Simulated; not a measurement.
**Run report: YbS, density-of-states calculation**

YbS (Fm-3m, 2 atoms in the cell), computed with DFT PBE, spin-orbit coupling, plane waves, PAW.

The structure derives from an entry of the Crystallography Open Database. Figures and captions count atoms from 1; the log counts them from 0 in places.

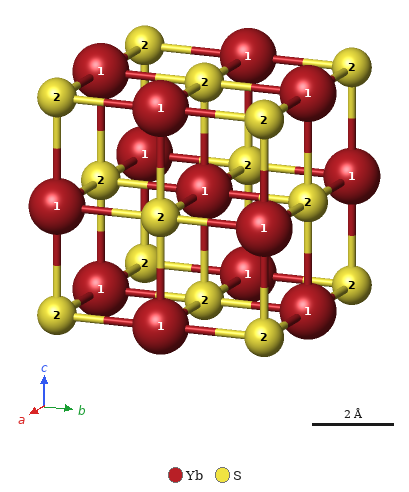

**Figure 1.** The input geometry (ball-and-stick view of the cell 4 times as large as that of the calculation, set on its symmetry axes, seen slightly off an axis; atoms are numbered from 1 in the order of the input).

### Results in brief

```csv
quantity,value
outcome,converged
space group (tolerance 0.01 Å),Fm-3m (225)
electrons treated,30
free energy,−14717.2590 eV
Fermi energy,12.956 eV
gap on the k-point mesh,none (metallic)
net moment of the cell,0.00 μB
integrated absolute moment,0.00 μB
pressure,−1.10 GPa
largest force (length of the vector),under 0.001 eV/Å
hardware,"1 thread of Intel Xeon @ 2.50GHz (Skylake/Cascade Lake), 64 GiB of memory available, shared host"
wall time,18 s
peak memory,0.55 GiB
```

### The input
```yaml
crystal:
  lattice:
    - [0.0, 2.7911178672, 2.7911178672]
    - [2.7911178672, 0.0, 2.7911178672]
    - [2.7911178672, 2.7911178672, 0.0]
  atoms:
    - { symbol: Yb, position: [0.5, 0.5, 0.5] }
    - { symbol: S, position: [0.0, 0.0, 0.0] }
basis:
  ecutwfc: 420
  ecutrho_ratio: 4
kpoints:
  mp_grid: { grid: [10, 10, 10] }
hamiltonian:
  xc: pbe
scf:
  occupations: { method: gaussian, width: 0.05 }
output:
  forces: true
  stress: true
  eigenvalues: true
  populations: true
  hubbard: { sites: [{ species: Yb, l: f }] }
  dos: { projected: true, de: 0.02 }
magnetization:
  noncollinear: true
  spin_orbit: true
```

Command:
```bash
dft run input.yaml --threads 1 --pin off --max-ram 2560MiB --backend cpu --events-out ev --progress --plain --runs-dir out
```

### What the program printed
```
Yb: projections on atomic orbitals take those of the free atom [Kr 4d10] 4f14 5s2 5p6 5d0 6s2, of charge +0.00 (hamiltonian.pseudopotentials.projection_atoms); the dataset's partial waves leave at most 1.3e-4 of an orbital's norm unspanned inside its sphere
Engine: dft, x86_64-unknown-linux-gnu
Pseudopotentials: kind: paw_fr
Pseudopotential: Yb, paw_fr, valence charge 24, recommended cutoff 420 eV (normal), Yb.paw#standard-fr
Pseudopotential: S, paw_fr, valence charge 6, recommended cutoff 420 eV (normal), S.paw#standard-fr
Functional definition: PBE
  parameter kappa = 0.804
  parameter beta = 0.06672455060314922
  exchange = pbe_x(kappa = kappa, mu = beta*pi^2/3)
  correlation = pbe_c(beta = beta)
non-collinear run that drives no moment, with spin-orbit: no starting moment large enough to seed its density (crystal.atoms[].spin), no starting occupations that ask for one, no magnetisation constraint and no magnetic field, so the semilocal B_xc is pinned to zero
Crystal: 2 atoms, lattice volume = 43.488 Å³
Basis set: ecut = 420 eV, 869 PW (Γ), exchange–correlation on 54×54×54 points (8 copies of the dense FFT grid, shifted against one another)
Bands: 38, of which v1, the nominal top of the filled ones, is band 30 counted from 1 (29 counted from 0)
Symmetry: 48 space group operations + 48 with time reversal
Magnetic group: BNS 225.117 (UNI 1619), of the structure as read, at distance tolerance 3.5e-5 Å
k-points: 47 of 1000
Projection manifold: j_resolved (fully-relativistic pseudo-atomic orbitals)
Non-local potential: Yb, projectors of the file, l = 0: 3, l = 1: 4, l = 2: 4, l = 3: 6
Non-local potential: S, projectors of the file, l = 0: 2, l = 1: 4, l = 2: 4
PAW form: soft (Blöchl's): semilocal exchange-correlation on the pseudo side does not see the compensation charge
PAW one-centre angular grid: Yb, 590 points (default); XC on 64 Gauss nodes
PAW one-centre angular grid: S, 110 points (default); XC on 64 Gauss nodes
Initial density: superposition of atomic densities (chi_scale 0.1, normalization cell)
Initial wavefunctions: pseudopotential atomic-orbital guess
Functional: x = pbe(κ = 0.804, μ = 0.2195149727645171), c = pbe(β = 0.06672455060314922)
SCF iter   1: F=—  HF=-14717.514918 eV  |F-HF|=—  |Δ(HF+E_count)|=         —  Δρ=4.52e-2  dr2=1.29e0  dr2_m=0.00e0 (ungated)  ethr=3.10e-3  |M|=0.00e0 ∫|m|=0.00e0 μB  |m|>n=0.0e0 m-floor=0.0e0 τ_xc=0.0e0  β_m=0.30  ⟨swp⟩=7.1  Hψ=4487  notcnv=0  defer=4
preconditioner: auto → Kerker (q_TF=auto, 2.565 Å⁻¹)  [metal: Δε(μ)=0.010 eV  Ē_g=10.762 eV  σ=0.050 eV  W_gap=0.11  n_scr=14 (ndim 8)  ℏωp=29.8 eV  f_vac=0.000  D(μ)=2.62/eV (n_scr^D=26)]
spin=Noncollinear: Kerker preconditioning applied to the charge; magnetization (m_x, m_y, m_z) channels mix plain (no charge-response kernel on spin).
SCF iter   2: F=—  HF=-14717.449025 eV  |F-HF|=—  |Δ(HF+E_count)|=   6.59e-2  Δρ=4.22e-2  dr2=7.57e-1  dr2_m=0.00e0 (ungated)  ethr=3.10e-3  |M|=0.00e0 ∫|m|=0.00e0 μB  |m|>n=0.0e0 m-floor=0.0e0 τ_xc=0.0e0  β_m=0.18  ⟨swp⟩=2.7  Hψ=1594  notcnv=0  defer=136
preconditioner: auto → none  [insulator: Δε(μ)=0.062 eV  Ē_g=11.150 eV  σ=0.050 eV  W_gap=0.50  n_scr=14 (ndim 8)  ℏωp=29.8 eV  f_vac=0.000  D(μ)=0.64/eV (n_scr^D=0)  ε∞_Penn≈8.1]
SCF iter   3: F=—  HF=-14717.292460 eV  |F-HF|=—  |Δ(HF+E_count)|=   1.57e-1  Δρ=1.79e-2  dr2=2.15e-1  dr2_m=0.00e0 (ungated)  ethr=2.52e-3  |M|=0.00e0 ∫|m|=0.00e0 μB  |m|>n=0.0e0 m-floor=0.0e0 τ_xc=0.0e0  β_m=0.30  ⟨swp⟩=3.3  Hψ=1725  notcnv=0  defer=138
SCF iter   4: F=—  HF=-14717.251998 eV  |F-HF|=—  |Δ(HF+E_count)|=   4.05e-2  Δρ=7.32e-3  dr2=1.68e-2  dr2_m=0.00e0 (ungated)  ethr=7.18e-4  |M|=0.00e0 ∫|m|=0.00e0 μB  |m|>n=0.0e0 m-floor=0.0e0 τ_xc=0.0e0  β_m=0.56  ⟨swp⟩=2.8  Hψ=1516  notcnv=0  defer=142
SCF iter   5: F=—  HF=-14717.260021 eV  |F-HF|=—  |Δ(HF+E_count)|=   8.02e-3  Δρ=5.47e-3  dr2=1.09e-2  dr2_m=0.00e0 (ungated)  ethr=5.60e-5  |M|=0.00e0 ∫|m|=0.00e0 μB  |m|>n=0.0e0 m-floor=0.0e0 τ_xc=0.0e0  β_m=0.78  ⟨swp⟩=2.6  Hψ=1853  notcnv=0  defer=140
SCF iter   6: F=—  HF=-14717.259043 eV  |F-HF|=—  |Δ(HF+E_count)|=   9.78e-4  Δρ=1.29e-3  dr2=6.25e-4  dr2_m=0.00e0 (ungated)  ethr=3.64e-5  |M|=0.00e0 ∫|m|=0.00e0 μB  |m|>n=0.0e0 m-floor=0.0e0 τ_xc=0.0e0  β_m=0.74  ⟨swp⟩=1.0  Hψ=823  notcnv=0  defer=140
SCF iter   7: F=—  HF=-14717.258976 eV  |F-HF|=—  |Δ(HF+E_count)|=   6.68e-5  Δρ=2.94e-4  dr2=3.22e-5  dr2_m=0.00e0 (ungated)  ethr=2.08e-6  |M|=0.00e0 ∫|m|=0.00e0 μB  |m|>n=0.0e0 m-floor=0.0e0 τ_xc=0.0e0  β_m=0.77  ⟨swp⟩=2.4  Hψ=1431  notcnv=0  defer=140
SCF iter   8: F=—  HF=-14717.258974 eV  |F-HF|=—  |Δ(HF+E_count)|=   2.81e-6  Δρ=4.89e-5  dr2=9.28e-7  dr2_m=0.00e0 (ungated)  ethr=1.07e-7  |M|=0.00e0 ∫|m|=0.00e0 μB  |m|>n=0.0e0 m-floor=0.0e0 τ_xc=0.0e0  β_m=0.76  ⟨swp⟩=2.3  Hψ=1453  notcnv=0  defer=140
SCF iter   9: F=-14717.258973 eV  HF=-14717.258973 eV  |F-HF|=3.10e-8  |Δ(HF+E_count)|=   8.79e-8  Δρ=9.36e-6  dr2=3.34e-8  dr2_m=0.00e0 (ungated)  ethr=3.33e-10  |M|=0.00e0 ∫|m|=0.00e0 μB  |m|>n=0.0e0 m-floor=0.0e0 τ_xc=0.0e0  ⟨swp⟩=11.5  Hψ=5397  notcnv=0
SCF 1 converged in 9 iterations: F = -14717.258973 eV  dr2 = 3.34e-8
  greatest PAW one-centre occupation: 0.996 electrons in one spin orbital (limit 2), on the Yb atom at site 0 (counted from 0), in its partial waves of l = 0
SCF converged after 9 iterations
Magnetization: |M| = 0.0000 μB,  M = (+0.0000, +0.0000, +0.0000) μB
Absolute magnetization: 0.0000 μB (∫|m|)
  site 0: m = (+0.0000, +0.0000, +0.0000) μB, |m| = 0.0000 μB  (R = 1.15 Å)
  site 1: m = (+0.0000, +0.0000, +0.0000) μB, |m| = 0.0000 μB  (R = 1.15 Å)
Free energy (F): -14717.258973 eV
Harris-Foulkes:  -14717.258973 eV  (|F-HF|=3.10e-8)
Internal energy: -14717.257007 eV  (E = F + TS)
E sigma→0 (E₀):  -14717.257990 eV
Entropy (-TS):   -0.001966 eV (-0.983 meV/atom)
Fermi energy:    12.955995 eV
--- Per-component energies (eV) ---
  E_band       = 72.142785
  E_kinetic    = 467.660723
  E_local      = -6214.747187  (includes V_loc(G=0)·N_el)
  E_nonlocal   = 570.617653
  E_hartree    = 2713.257487
  E_xc         = -263.844873
  E_vxc        = -295.425931  (∫ρ·V_xc dr)
  E_paw        = -7966.391285  (= ΣΔE_a)
  E_vpaw       = 117.541578  (= ΣTr[D̂ρ^β])
  E_aug_tail   = 0.000005  (compensation charges beyond the density's cutoff)
  E_ewald      = -4023.809529
  E_smearing   = -0.001966  (= −TS)
  E_closure    = -0.000000  (closes the sum)
  Σ components = -14717.258973   (vs F -14717.258973, Δ=0.00e0)
--- Forces (eV/Å), atoms counted from 1 ---
  atom   1  Yb     0.00000000    -0.00000000    -0.00000000
  atom   2  S      0.00000000    -0.00000000     0.00000000
  max |Σ_I F_I| component: 1.30e-28 eV/Å
--- Stress (GPa, compression-positive) ---
       -1.096494      -0.000000       0.000000
       -0.000000      -1.096494       0.000000
       -0.000000      -0.000000      -1.096494
  P = ⅓ Tr σ = -1.0965 GPa (-10.965 kbar)
--- Band table (eV; the first three rows and the last of 47) ---
  k-point 0: bands = ["-38.8696", "-38.8696", "-15.6911", "-15.6911", "-9.5025", "-9.5025", "-9.5025", "-9.5025", "-1.5308", "-1.5308", "9.8139", "9.8139", "9.9062", "9.9062", "9.9062", "9.9062", "11.4271", "11.4271", "11.7084", "11.7084", "11.7084", "11.7084", "12.7468", "12.7468", "12.9275", "12.9275", "12.9275", "12.9275", "13.0572", "13.0572", "14.0980", "14.0980", "14.2729", "14.2729", "14.2729", "14.2729", "14.4084", "14.4084"]
  k-point 1: bands = ["-38.8689", "-38.8689", "-15.6962", "-15.6962", "-9.5287", "-9.5287", "-9.5051", "-9.5051", "-1.4294", "-1.4294", "9.4053", "9.4053", "9.7059", "9.7059", "9.7608", "9.7608", "11.4244", "11.4244", "11.6217", "11.6217", "11.6382", "11.6382", "12.7375", "12.7375", "12.8695", "12.8695", "12.8787", "12.8787", "12.9688", "12.9688", "14.2769", "14.2769", "14.5048", "14.5048", "14.5798", "14.5798", "14.8281", "14.8281"]
  k-point 2: bands = ["-38.8670", "-38.8670", "-15.7096", "-15.7096", "-9.5954", "-9.5954", "-9.5120", "-9.5120", "-1.1549", "-1.1549", "8.4316", "8.4316", "9.3561", "9.3561", "9.4102", "9.4102", "11.4197", "11.4197", "11.5190", "11.5190", "11.5249", "11.5249", "12.7193", "12.7193", "12.8091", "12.8091", "12.8097", "12.8097", "12.8608", "12.8608", "14.4228", "14.4228", "15.0922", "15.0922", "15.1355", "15.1355", "16.1194", "16.1194"]
  k-point 46: bands = ["-38.8596", "-38.8596", "-15.7574", "-15.7574", "-9.6935", "-9.6935", "-9.6455", "-9.6455", "-0.6048", "-0.6048", "8.1704", "8.1704", "8.2867", "8.2867", "8.6173", "8.6173", "11.4104", "11.4104", "11.4227", "11.4227", "11.4568", "11.4568", "12.7113", "12.7113", "12.7339", "12.7339", "12.7517", "12.7517", "12.8118", "12.8118", "14.3938", "14.3938", "16.1887", "16.1887", "16.3211", "16.3211", "18.0942", "18.0942"]
--- Löwdin populations: 2 sites ---
  site symbol       q [e]
     0     Yb     23.9021
     1      S      6.0528
  spilling = 0.001501 (of n_electrons = 30.000000)
--- Occupation matrices: 1 shell (Löwdin-built; ε = 2.00e-2, provisional) ---
  Yb0 f_4F: site group Oh (m-3m)
  Yb0 f_4F spinor Tr n = 13.7351  λ = 0.955 0.955 0.970 0.970 0.970 0.970 0.981 0.981 0.997 0.997 0.997 0.997 0.998 0.998  [14× z3 0.14 (T1u 0.43) G3/2u(0.57)]
  Tr n, λ and their labels are of the run-group-symmetrised matrices; stabiliser: 96 of 96 elements of G0×{1,Θ} (closed), max defect 6.1e-15 at τ = 4.2e-3
```

### File populations.tsv
```
# site	symbol	l	j	q
# orbitals = lowdin
# n_electrons = 30.000000
# spilling = 0.001501
# projection_atom_Yb: [Kr 4d10] 4f14 5s2 5p6 5d0 6s2
0	Yb	0_5S	0.5	1.957755
0	Yb	0_6S	0.5	0.341502
0	Yb	1_5P	0.5	1.994886
0	Yb	1_5P	1.5	3.985811
0	Yb	2_5D	1.5	0.739610
0	Yb	2_5D	2.5	1.147468
0	Yb	3_4F	2.5	5.981499
0	Yb	3_4F	3.5	7.753612
1	S	0_3S	0.5	1.473521
1	S	1_3P	0.5	1.529995
1	S	1_3P	1.5	3.049311
```

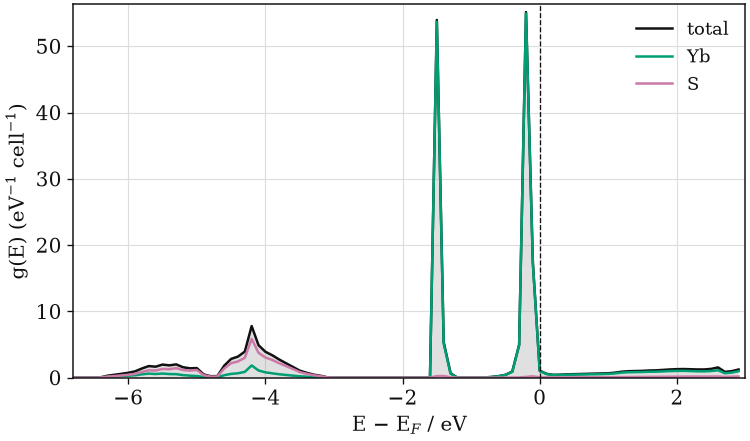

**Figure 2.** Density of states (projected on Löwdin-orthogonalised atomic shells), with energies from the Fermi level. There are states at the Fermi level: a metal at this level of theory.
